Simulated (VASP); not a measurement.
# Tc with revTPSS + D3(BJ): from relaxation to properties, part 2 of 3

What structure does Tc take at this level, and what are its properties? Left out of this account: 1 further run (core levels: core levels are not valid at this level). The start is a computed cell from the Materials Project.

VASP 6.6.1; revTPSS with D3(BJ); plane waves and PAW (Tc_pv).

Still holding for the runs below: The k-mesh is coarse for a metal.

So far. Step 2 (Relaxing cell and atoms (revTPSS + D3(BJ))): It ends with forces that vanish by symmetry and a pressure of 0.01 GPa. The relaxed cell has a = 2.706, c = 8.612 Å (conventional setting).

## (3) Second relaxation

The basis stayed that of the start cell while the cell moved. A rerun from the cell reached resets it; the error of the finite cutoff stays.

File INCAR:

```
SYSTEM = Tc
PREC = Accurate
ENCUT = 400
EDIFF = 1E-06
NELM = 100
ISMEAR = 1
SIGMA = 0.2
LREAL = .FALSE.
ALGO = Normal
METAGGA = RTPSS
IVDW = 12
VDW_S6 = 1
VDW_S8 = 1.4023
VDW_A1 = 0.4426
VDW_A2 = 4.4723
LASPH = .TRUE.
NBANDS = 32
LORBIT = 11
LWAVE = .FALSE.
LCHARG = .FALSE.
KPAR = 2
IBRION = 2
NSW = 60
ISIF = 3
EDIFFG = -0.01
```

File POSCAR:

```
Tc
1.0
    2.7063187087      0.0000000000      0.0000000000
   -1.3531593543      2.3437407525      0.0000000000
    0.0000000000      0.0000000000      8.6119836440
Tc
4
Direct
    0.6666666667      0.3333333333      0.7500000000
    0.0000000000      0.0000000000      0.5000000000
    0.3333333333      0.6666666667      0.2500000000
    0.0000000000      0.0000000000      0.0000000000
```

File KPOINTS:

```
Automatic mesh
0
Gamma
9 9 3
0 0 0
```

PAW data sets: Tc_pv (PBE family, release 64).

On the command line:

```console
$ mpirun -np 2 vasp_std
```

The program printed:

```text
[banner, memory and clock lines left out]
running    2 mpi-ranks, on    1 nodes
 distrk:  each k-point on    1 cores,    2 groups
 distr:  one band on    1 cores,    1 groups

 POSCAR found type information on POSCAR Tc
 POSCAR found :  1 types and       4 ions
 [... a notice as in an earlier step ...]

 LDA part: xc-table for (None), standard interpolation
 POSCAR, INCAR and KPOINTS ok, starting setup
 FFT: planning ... GRIDC
 FFT: planning ... GRID_SOFT
 FFT: planning ... GRID
 WAVECAR not read
 entering main loop
       N       E                     dE             d eps       ncg     rms          rms(c)
DAV:   1     0.928685896879E+03    0.92869E+03   -0.37185E+04  1672   0.207E+03
DAV:   2     0.157889734052E+03   -0.77080E+03   -0.75264E+03  1808   0.620E+02
DAV:   3     0.114987803860E+03   -0.42902E+02   -0.41953E+02  2112   0.172E+02
DAV:   4     0.113862933438E+03   -0.11249E+01   -0.11094E+01  1856   0.308E+01
DAV:   5     0.113816388821E+03   -0.46545E-01   -0.44931E-01  2240   0.485E+00    0.328E+01
DAV:   6     0.829935992812E+01   -0.10552E+03   -0.16002E+02  1536   0.110E+02    0.184E+01
DAV:   7     0.895323778020E+01    0.65388E+00   -0.15835E+01  1784   0.261E+01    0.103E+01
DAV:   8     0.920713286480E+01    0.25390E+00   -0.32112E+00  1920   0.143E+01    0.321E+00
DAV:   9     0.932316798455E+01    0.11604E+00   -0.67806E-01  1912   0.681E+00    0.686E-01
DAV:  10     0.931032241385E+01   -0.12846E-01   -0.25252E-02  1544   0.136E+00    0.449E-01
DAV:  11     0.931057014251E+01    0.24773E-03   -0.38063E-03  1968   0.418E-01    0.158E-01
DAV:  12     0.931059014120E+01    0.19999E-04   -0.60458E-04  1864   0.234E-01    0.261E-02
DAV:  13     0.931060417823E+01    0.14037E-04   -0.17892E-05  1656   0.331E-02    0.158E-02
DAV:  14     0.931060905191E+01    0.48737E-05   -0.10398E-05  1768   0.233E-02    0.337E-03
DAV:  15     0.931060969518E+01    0.64327E-06   -0.30629E-07   848   0.595E-03
   1 F= 0.59463173E+01 E0= 0.59463634E+01  d E =0.594632E+01
 curvature:   0.00 expect dE= 0.000E+00 dE for cont linesearch  0.000E+00
 trial: gam= 0.00000 g(F)=  0.611E-48 g(S)=  0.233E-05 ort = 0.000E+00 (trialstep = 0.100E+01)
 search vector abs. value=  0.233E-05
 reached required accuracy - stopping structural energy minimisation
```

The job ended after 93 s (2 MPI ranks of AMD EPYC 7R43, shared host; peak memory 0.27 GiB; 3.1 min of CPU time).

Parts of OUTCAR (step 3):

```text
  LATTYP: Found a hexagonal cell.
 ALAT       =     2.7063187087
 C/A-ratio  =     3.1821764437

 Found     24 irreducible k-points:

   dimension x,y,z NGX =    18 NGY =   18 NGZ =   56
   dimension x,y,z NGXF=    36 NGYF=   36 NGZF=  112

   ENCUT  =  400.0 eV  29.40 Ry    5.42 a.u.   4.41  4.41 14.04*2*pi/ulx,y,z

   NELECT =      52.0000    total number of electrons

 E-fermi :  13.5944

 k-point     1 :       0.0000    0.0000    0.0000
  band No.  band energies     occupation
    ...
     23      11.9609      2.00000
     24      12.1725      2.00000
     25      12.1725      2.00000
     26      12.2659      2.00000
     27      12.2659      2.00000
     28      13.7864     -0.04082
     29      13.7864     -0.04082
     30      14.5616     -0.00000
     31      14.5616     -0.00000
     32      15.2798     -0.00000

 k-point     2 :       0.1111    0.0000    0.0000
  band No.  band energies     occupation
    ...
     25      12.5753      2.00000
     26      12.6029      2.00000
     27      12.6370      2.00000
     28      13.0009      2.00022
     29      13.3490      2.07091
     30      13.9414     -0.03410
     31      14.7864     -0.00000
     32      15.3005     -0.00000

 Edisp (eV)   -3.36429

  Total       0.00935     0.00935     0.00428     0.00000     0.00000     0.00000
  in kB       0.27413     0.27413     0.12547     0.00000     0.00000     0.00000
  external pressure =        0.22 kB  Pullay stress =        0.00 kB

  energy-cutoff  :      400.00
  volume of cell :       54.63
      direct lattice vectors                 reciprocal lattice vectors
     2.706318709  0.000000000  0.000000000     0.369505630  0.213334175  0.000000000
    -1.353159354  2.343740753  0.000000000     0.000000000  0.426668350  0.000000000
     0.000000000  0.000000000  8.611983644     0.000000000  0.000000000  0.116117267

 POSITION                                       TOTAL-FORCE (eV/Angst)
 -----------------------------------------------------------------------------------
      1.35316      0.78125      6.45899         0.000000      0.000000      0.000000
      0.00000      0.00000      4.30599        -0.000000      0.000000      0.000000
     -0.00000      1.56249      2.15300        -0.000000     -0.000000     -0.000000
      0.00000      0.00000      0.00000         0.000000      0.000000      0.000000
 -----------------------------------------------------------------------------------
    total drift:                                0.000000     -0.000000      0.000000

  FREE ENERGIE OF THE ION-ELECTRON SYSTEM (eV)
  ---------------------------------------------------
  free  energy   TOTEN  =         5.9463173374 eV

  energy  without entropy=        5.9464554844  energy(sigma->0) =        5.94636339

 total charge
# of ion       s       p       d       tot
------------------------------------------
    1        0.504   6.527   5.142  12.173
    2        0.499   6.525   5.174  12.199
    3        0.504   6.527   5.142  12.173
    4        0.499   6.525   5.174  12.199
--------------------------------------------------
tot          2.005  26.104  20.633  48.743

[... 4 parts as in an earlier step ...]

[... 7 further parts left out ...]
```

CONTCAR:

```
Tc
   1.00000000000000
     2.7063187087000000    0.0000000000000000    0.0000000000000000
    -1.3531593543000000    2.3437407525000000    0.0000000000000000
     0.0000000000000000    0.0000000000000000    8.6119836440000004
  Tc
     4
Direct
     0.6666666667000030    0.3333333332999970    0.7500000000000000
     0.0000000000000000    0.0000000000000000    0.5000000000000000
     0.3333333332999970    0.6666666667000030    0.2500000000000000
     0.0000000000000000    0.0000000000000000    0.0000000000000000
```

Little changed from the start: no atom moved by 0.005 Å and no cell edge by 0.1 %.

This step gave:

- free energy (TOTEN): 5.946 eV
- pressure: 0.02246 GPa
- SCF cycles over all ionic steps: 15

It ends with forces that vanish by symmetry and a pressure of 0.02 GPa. The volume moved by under 0.01 %: the run met its threshold at the first step.

## (4) Density, ELF and potential (revTPSS + D3(BJ))

A single point on the relaxed cell gives a clean self-consistent state, with density, ELF and potential written out.

INCAR: that of step 3 with these lines changed.

```diff
@@ -19,7 +19,5 @@
 LWAVE = .FALSE.
-LCHARG = .FALSE.
-KPAR = 2
-IBRION = 2
-NSW = 60
-ISIF = 3
-EDIFFG = -0.01
+LCHARG = .TRUE.
+ISIF = 2
+LELF = .TRUE.
+LVHAR = .TRUE.
```

POSCAR is that of step 3.

KPOINTS is that of step 3.

On the command line:

```console
$ mpirun -np 2 vasp_std
```

The program printed:

```text
[banner, memory and clock lines left out]
running    2 mpi-ranks, on    1 nodes
 distrk:  each k-point on    2 cores,    1 groups
 distr:  one band on    1 cores,    2 groups

 POSCAR found type information on POSCAR Tc
 POSCAR found :  1 types and       4 ions
 [... a notice as in an earlier step ...]

 LDA part: xc-table for (None), standard interpolation
 POSCAR, INCAR and KPOINTS ok, starting setup
 FFT: planning ... GRIDC
 FFT: planning ... GRID_SOFT
 FFT: planning ... GRID
 WAVECAR not read
 entering main loop
       N       E                     dE             d eps       ncg     rms          rms(c)
DAV:   1     0.928685896880E+03    0.92869E+03   -0.37185E+04  1672   0.207E+03
DAV:   2     0.157889734051E+03   -0.77080E+03   -0.75264E+03  1808   0.620E+02
DAV:   3     0.114987803861E+03   -0.42902E+02   -0.41953E+02  2112   0.172E+02
DAV:   4     0.113862933439E+03   -0.11249E+01   -0.11094E+01  1856   0.308E+01
DAV:   5     0.113816388823E+03   -0.46545E-01   -0.44931E-01  2240   0.485E+00    0.328E+01
DAV:   6     0.829935992730E+01   -0.10552E+03   -0.16002E+02  1536   0.110E+02    0.184E+01
DAV:   7     0.895323777908E+01    0.65388E+00   -0.15835E+01  1784   0.261E+01    0.103E+01
DAV:   8     0.920713286284E+01    0.25390E+00   -0.32112E+00  1920   0.143E+01    0.321E+00
DAV:   9     0.932316798434E+01    0.11604E+00   -0.67806E-01  1912   0.681E+00    0.686E-01
DAV:  10     0.931032241364E+01   -0.12846E-01   -0.25252E-02  1544   0.136E+00    0.449E-01
DAV:  11     0.931057014230E+01    0.24773E-03   -0.38063E-03  1968   0.418E-01    0.158E-01
DAV:  12     0.931059014288E+01    0.20001E-04   -0.60458E-04  1864   0.234E-01    0.261E-02
DAV:  13     0.931060417941E+01    0.14037E-04   -0.17892E-05  1656   0.331E-02    0.158E-02
DAV:  14     0.931060905101E+01    0.48716E-05   -0.10397E-05  1768   0.233E-02    0.337E-03
DAV:  15     0.931060969539E+01    0.64438E-06   -0.30629E-07   848   0.595E-03
   1 F= 0.59463173E+01 E0= 0.59463634E+01  d E =-.138147E-03
```

The job ended after 1.7 min (2 MPI ranks; peak memory 0.22 GiB; 3.4 min of CPU time).

From OUTCAR (step 4):

```text
 Found     24 irreducible k-points:

   NELECT =      52.0000    total number of electrons

 E-fermi :  13.5944

 Edisp (eV)   -3.36429

  Total       0.00935     0.00935     0.00428     0.00000    -0.00000    -0.00000
  in kB       0.27413     0.27413     0.12547     0.00000    -0.00000    -0.00000
  external pressure =        0.22 kB  Pullay stress =        0.00 kB

 POSITION                                       TOTAL-FORCE (eV/Angst)
 -----------------------------------------------------------------------------------
      1.35316      0.78125      6.45899         0.000000     -0.000000     -0.000000
      0.00000      0.00000      4.30599        -0.000000      0.000000      0.000000
     -0.00000      1.56249      2.15300         0.000000      0.000000      0.000000
      0.00000      0.00000      0.00000        -0.000000      0.000000      0.000000
 -----------------------------------------------------------------------------------
    total drift:                                0.000000     -0.000000      0.000000

  FREE ENERGIE OF THE ION-ELECTRON SYSTEM (eV)
  ---------------------------------------------------
  free  energy   TOTEN  =         5.9463173376 eV

  energy  without entropy=        5.9464554846  energy(sigma->0) =        5.94636339

[... 17 parts as in an earlier step ...]
```

Numbers from this step:

```yaml
scf_cycles: 15
```

Valence electrons inside each PAW sphere by angular momentum. Sphere charges, by row:

| atom | s (e) | p (e) | d (e) | tot (e) |
| --- | --- | --- | --- | --- |
| Tc1 | 0.504 | 6.527 | 5.142 | 12.17 |
| Tc2 | 0.499 | 6.525 | 5.174 | 12.2 |
| Tc3 | 0.504 | 6.527 | 5.142 | 12.17 |
| Tc4 | 0.499 | 6.525 | 5.174 | 12.2 |

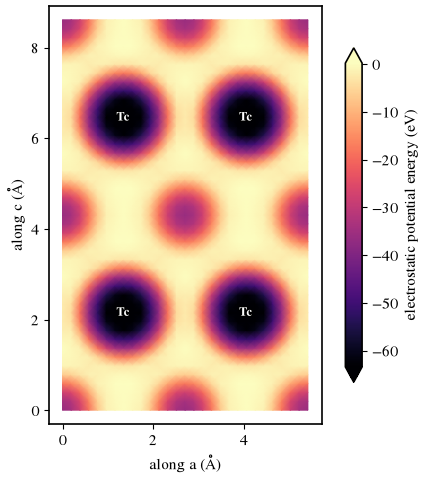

Electrostatic potential energy in the ac plane at fractional y = 0.000, with atoms of Tc within 0.2 Å of it. With pseudopotentials it is smooth inside the atoms' cores, unlike the true potential. The map starts off the cell's origin, so that atoms lie inside it.

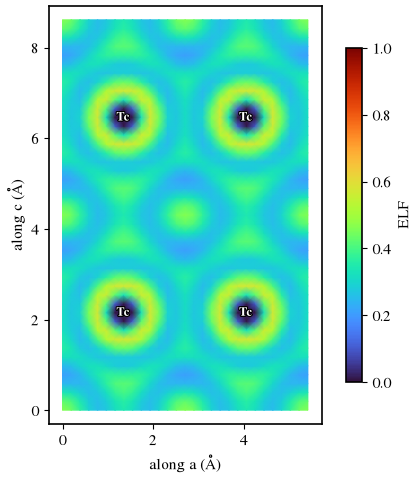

ELF in the ac plane at fractional y = 0.000, with atoms of Tc within 0.2 Å of it. It is the smooth field of the valence electrons, not physical close to the nuclei. The map starts off the cell's origin, so that atoms lie inside it.

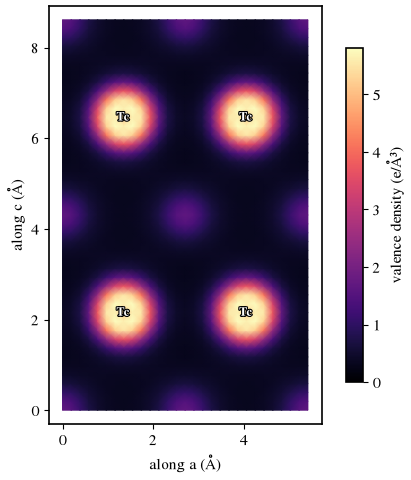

Valence density in the ac plane at fractional y = 0.000, with atoms of Tc within 0.2 Å of it. It is the smooth field of the valence electrons, not physical close to the nuclei. The map starts off the cell's origin, so that atoms lie inside it.

In this run the pressure is 0.02 GPa, small enough to go on.

## (5) Band structure (revTPSS + D3(BJ))

Levels along the symmetry lines show where the bands peak and cross; KPOINTS_OPT computes them in the converged potential.

INCAR: that of step 4 with these lines changed.

```diff
@@ -16,8 +16,6 @@
 LASPH = .TRUE.
-NBANDS = 32
+NBANDS = 40
 LORBIT = 11
 LWAVE = .FALSE.
-LCHARG = .TRUE.
-ISIF = 2
-LELF = .TRUE.
-LVHAR = .TRUE.
+LCHARG = .FALSE.
+KPAR = 2
```

POSCAR is that of step 4.

KPOINTS is that of step 4.

File KPOINTS_OPT:

```
Line mode
16
Line-mode
Reciprocal
  0.00000000   0.00000000   0.00000000 GAMMA
  0.50000000   0.00000000   0.00000000 M

  0.50000000   0.00000000   0.00000000 M
  0.33333333   0.33333333   0.00000000 K

  0.33333333   0.33333333   0.00000000 K
  0.00000000   0.00000000   0.00000000 GAMMA

  0.00000000   0.00000000   0.00000000 GAMMA
  0.00000000   0.00000000   0.50000000 A

  0.00000000   0.00000000   0.50000000 A
  0.50000000   0.00000000   0.50000000 L

  0.50000000   0.00000000   0.50000000 L
  0.33333333   0.33333333   0.50000000 H

  0.33333333   0.33333333   0.50000000 H
  0.00000000   0.00000000   0.50000000 A

  0.50000000   0.00000000   0.50000000 L
  0.50000000   0.00000000   0.00000000 M

  0.33333333   0.33333333   0.00000000 K
  0.33333333   0.33333333   0.50000000 H
```

On the command line:

```console
$ mpirun -np 2 vasp_std
```

The program printed:

```text
[... set-up lines as in an earlier step ...]
 entering main loop
       N       E                     dE             d eps       ncg     rms          rms(c)
DAV:   1     0.920492923834E+03    0.92049E+03   -0.35711E+04  2008   0.166E+03
DAV:   2     0.154708349039E+03   -0.76578E+03   -0.73349E+03  2184   0.529E+02
DAV:   3     0.114468722210E+03   -0.40240E+02   -0.39493E+02  2328   0.148E+02
DAV:   4     0.113831290267E+03   -0.63743E+00   -0.63680E+00  2320   0.221E+01
DAV:   5     0.113815664287E+03   -0.15626E-01   -0.15624E-01  2432   0.329E+00    0.328E+01
DAV:   6     0.824467377022E+01   -0.10557E+03   -0.15383E+02  1920   0.878E+01    0.182E+01
DAV:   7     0.902476275241E+01    0.78009E+00   -0.94130E+00  2216   0.204E+01    0.954E+00
DAV:   8     0.924660647958E+01    0.22184E+00   -0.16777E+00  2184   0.967E+00    0.256E+00
DAV:   9     0.931685341895E+01    0.70247E-01   -0.30352E-01  2216   0.451E+00    0.649E-01
DAV:  10     0.930999383997E+01   -0.68596E-02   -0.14737E-02  2216   0.963E-01    0.479E-01
DAV:  11     0.931058260899E+01    0.58877E-03   -0.24212E-03  2200   0.323E-01    0.155E-01
DAV:  12     0.931058338667E+01    0.77767E-06   -0.34481E-04  2248   0.151E-01    0.258E-02
DAV:  13     0.931060692799E+01    0.23541E-04   -0.18250E-05  2200   0.281E-02    0.801E-03
DAV:  14     0.931060903255E+01    0.21046E-05   -0.27497E-06  1992   0.106E-02    0.259E-03
DAV:  15     0.931060966509E+01    0.63254E-06   -0.91833E-08  1256   0.261E-03
   1 F= 0.59463173E+01 E0= 0.59463633E+01  d E =-.138107E-03
 Start KPOINTS_OPT (optional k-point list driver)
k-point batch [1-24\144]
       N       E                     dE             ncg
DAV:   1     0.867225833382E+04   -0.23144E+05     2048
DAV:   2    -0.711605972729E+04   -0.15788E+05     2064
DAV:   3    -0.757516689097E+04   -0.45911E+03     2192
DAV:   4    -0.757898790065E+04   -0.38210E+01     2208
DAV:   5    -0.757904508784E+04   -0.57187E-01     2216
DAV:   6    -0.757904654292E+04   -0.14551E-02     2224
DAV:   7    -0.757904659145E+04   -0.48533E-04     2208
DAV:   8    -0.757904659309E+04   -0.16380E-05     1576
DAV:   9    -0.757904659326E+04   -0.16900E-06     1416
[...]
k-point batch [121-144\144]
       N       E                     dE             ncg
DAV:   1     0.814248491844E+04   -0.44754E+05     2152
DAV:   2    -0.717401181531E+04   -0.15316E+05     2048
DAV:   3    -0.763826061778E+04   -0.46425E+03     2232
DAV:   4    -0.764174672594E+04   -0.34861E+01     2088
DAV:   5    -0.764179274887E+04   -0.46023E-01     2280
DAV:   6    -0.764179380531E+04   -0.10564E-02     2136
DAV:   7    -0.764179383591E+04   -0.30600E-04     2264
DAV:   8    -0.764179383670E+04   -0.79347E-06     1400
```

Elapsed: 6 min, on 2 MPI ranks; peak memory 0.34 GiB; 12 min of CPU time.

From OUTCAR (step 5):

```text
   k-points           NKPTS =     24   k-points in BZ     NKDIM =     24   number of bands    NBANDS=     40

   NELECT =      52.0000    total number of electrons

 E-fermi :  13.5945

 k-point     1 :       0.0000    0.0000    0.0000
  band No.  band energies     occupation
    ...
     23      11.9609      2.00000
     24      12.1725      2.00000
     25      12.1725      2.00000
     26      12.2659      2.00000
     27      12.2659      2.00000
     28      13.7864     -0.04083
     29      13.7864     -0.04083
     30      14.5616     -0.00000
     31      14.5616     -0.00000
     32      15.2798     -0.00000
    ...

 Edisp (eV)   -3.36429

  Total       0.00877     0.00877     0.00373     0.00000     0.00000     0.00000
  in kB       0.25711     0.25711     0.10946     0.00000     0.00000     0.00000
  external pressure =        0.21 kB  Pullay stress =        0.00 kB

 POSITION                                       TOTAL-FORCE (eV/Angst)
 -----------------------------------------------------------------------------------
      1.35316      0.78125      6.45899         0.000000     -0.000000     -0.000000
      0.00000      0.00000      4.30599        -0.000000      0.000000      0.000000
     -0.00000      1.56249      2.15300        -0.000000      0.000000      0.000000
      0.00000      0.00000      0.00000        -0.000000      0.000000      0.000000
 -----------------------------------------------------------------------------------
    total drift:                                0.000000     -0.000000      0.000000

  FREE ENERGIE OF THE ION-ELECTRON SYSTEM (eV)
  ---------------------------------------------------
  free  energy   TOTEN  =         5.9463173073 eV

  energy  without entropy=        5.9464554143  energy(sigma->0) =        5.94636334

[... 9 parts as in an earlier step ...]

[... 7 further parts left out ...]
```

Spin-orbit coupling is off here; it would split degenerate levels.

Numbers from this step:

- bands: 40
- pressure: 0.02079 GPa

Electronic bands along the path, in eV, zero at the Fermi level; # counts the bands kept:

| point | #11 | #12 | #13 | #14 | #15 | #16 | #17 | #18 |
| --- | --- | --- | --- | --- | --- | --- | --- | --- |
| Γ | -1.63 | -1.42 | -1.42 | -1.33 | -1.33 | 0.19 | 0.19 | 0.97 |
| M | -0.68 | -0.04 | -0.03 | 2.06 | 3.01 | 3.07 | 3.17 | 3.23 |
| K | -2.05 | -1.98 | -0.18 | -0.18 | 1.30 | 1.30 | 2.41 | 2.47 |
| Γ | -1.63 | -1.42 | -1.42 | -1.33 | -1.33 | 0.19 | 0.19 | 0.97 |
| A | -1.68 | -1.68 | -1.68 | -1.68 | -0.01 | -0.01 | 0.71 | 0.71 |
| L | -0.14 | -0.14 | 0.61 | 0.61 | 2.15 | 2.15 | 3.06 | 3.06 |
| H | -2.06 | -2.06 | -0.16 | -0.16 | 0.81 | 0.81 | 2.56 | 2.56 |
| A | -1.68 | -1.68 | -1.68 | -1.68 | -0.01 | -0.01 | 0.71 | 0.71 |
| jump to L | -0.14 | -0.14 | 0.61 | 0.61 | 2.15 | 2.15 | 3.06 | 3.06 |
| M | -0.68 | -0.04 | -0.03 | 2.06 | 3.01 | 3.07 | 3.17 | 3.23 |
| jump to K | -2.05 | -1.98 | -0.18 | -0.18 | 1.30 | 1.30 | 2.41 | 2.47 |
| H | -2.06 | -2.06 | -0.16 | -0.16 | 0.81 | 0.81 | 2.56 | 2.56 |

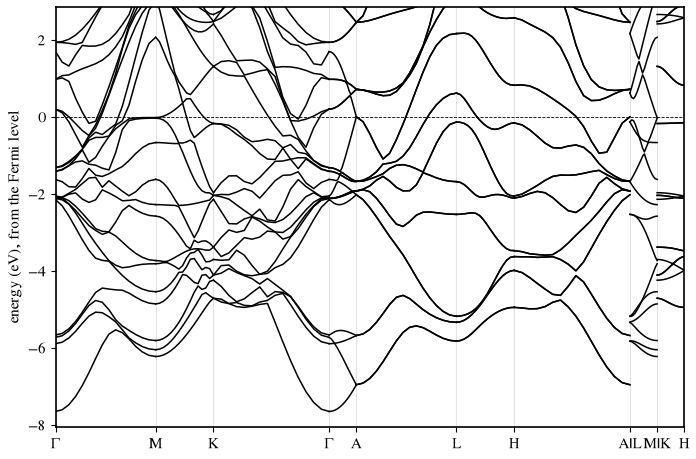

Electronic bands along the path.

There is no gap at this level.

[end of part 2 of 3]

[Lines on the potential files, build, host, timing and source positions are cut from VASP's logs without a mark.]

[Logs are printed without paths, hosts, clocks, repeated set-up lines and the standing remarks that a program may print on its own settings, such as how far it seeks lower states.]

[Hosts, paths, dates, database ids (printed as entryN), source tags and the programs' standing remarks are cut or masked in the printed files.]

[A measured line is paired with the nearest computed mode of its activity, which favours agreement.]

[In band tables of VASP the shares of atoms and orbitals are scaled to a sum of 1 inside the atoms' spheres.]
